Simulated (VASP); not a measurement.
# Heat capacity of Sr from its phonons

Strontium (Sr) in the cubic space group Fm3̄m, a = 5.788 Å. The phonons behind the curve were computed with LDA in VASP from the forces in 3 × 3 × 3 supercells with displaced atoms (a plane-wave cutoff of 350 eV and 3 × 3 × 3 k-points in the supercell).

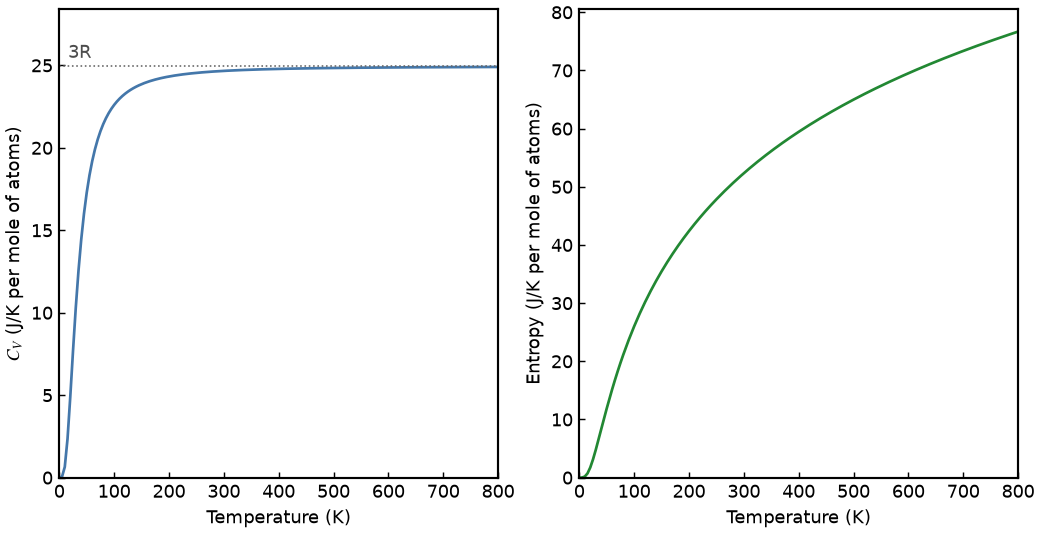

At 300 K the heat capacity is 24.7 J/K per mole of atoms, 99 % of the classical 3R = 24.9. Half of 3R is reached at 35 K and 90 % at 97 K. The highest phonon frequency is 115 cm⁻¹, which corresponds to 166 K: far below that temperature the stiffest modes are hardly excited. The vibrational entropy at 300 K is 52.4 J/K per mole of atoms. The calculation is harmonic and at constant volume, so a measured heat capacity at constant pressure lies somewhat higher at high temperature.

The run (VASP, finite displacements, LDA, Sr, 27 atoms, k-mesh 3×3×3, cutoff 350 eV) took 56 min on 4 MPI ranks of AMD EPYC 7R43 (Zen 3), shared host.
